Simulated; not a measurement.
# Heat capacity of BeS from its phonons

BeS, cubic, space group F4̄3m (No. 216); a = 4.796 Å. The phonons behind the curve were computed with LDA from force constants that density-functional perturbation theory gave on 4 × 4 × 4 wavevectors (a plane-wave cutoff of 420 eV and 8 × 8 × 8 k-points), at the computed lattice constants.

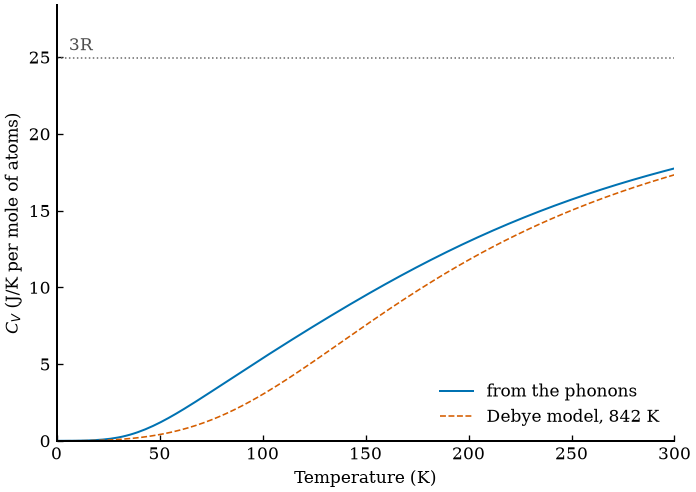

At 300 K the heat capacity is 17.8 J/K per mole of atoms, 71 % of the classical 3R = 24.9. It passes half of the classical value at 192 K. The highest phonon frequency is 680 cm⁻¹, which corresponds to 978 K: far below that temperature the stiffest modes are hardly excited. The dashed line is a Debye model with 842 K, taken from the second moment of the spectrum. It departs most near 109 K, where it is 2.4 J/K lower than the sum over the computed modes. All of this is harmonic, at constant volume.

Run time: 19 s on 4 threads of Arm Neoverse V1, shared host (DFPT phonons, LDA, BeS, 2 atoms, k-mesh 8×8×8, cutoff 420 eV, q-mesh 4×4×4).
